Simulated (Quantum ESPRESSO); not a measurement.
# How the atoms sit in LiMnO₂

LiMnO₂ in the monoclinic space group C2/m; a = 5.293 Å, b = 2.769 Å, c = 5.222 Å and β = 115.2°. This is the relaxed structure, by LDA in Quantum ESPRESSO.

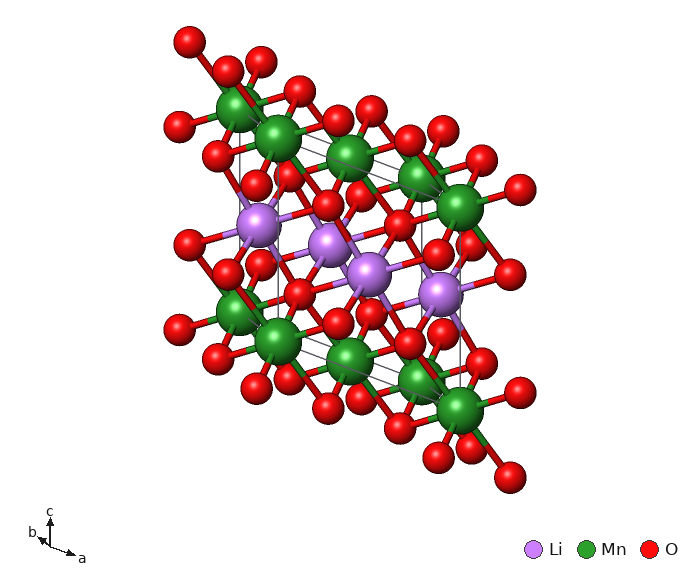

The frame is the conventional cell. Atoms beyond the cell are drawn where they complete the neighbours of those inside.

Each Li has six O neighbours, 2.06–2.17 Å away, at the corners of an octahedron. Around each Mn lie six O, at the corners of a distorted octahedron, four at 1.90 Å and two at 2.28 Å. The LiO₆ octahedra share edges with one another. The MnO₆ octahedra share edges with one another. Each O is bound to three Li and three Mn. Taken together, the bonds run through the whole crystal in three dimensions.

The conventional cell holds 2 formula units in 69.2 Å³, which makes a density of 4.50 g/cm³. The structure is taken as given: this run doesn't tell whether it is the form that the compound takes at room conditions.

The run (Quantum ESPRESSO's pw.x, cell relaxation, LDA, spin-polarised, LiMnO2, 4 atoms, k-mesh 8×8×4, cutoff 612.3 eV) took 3.6 min on 8 MPI ranks of Intel Xeon at 2.70GHz, shared host.

[This study's Quantum ESPRESSO runs used version 7.5.]
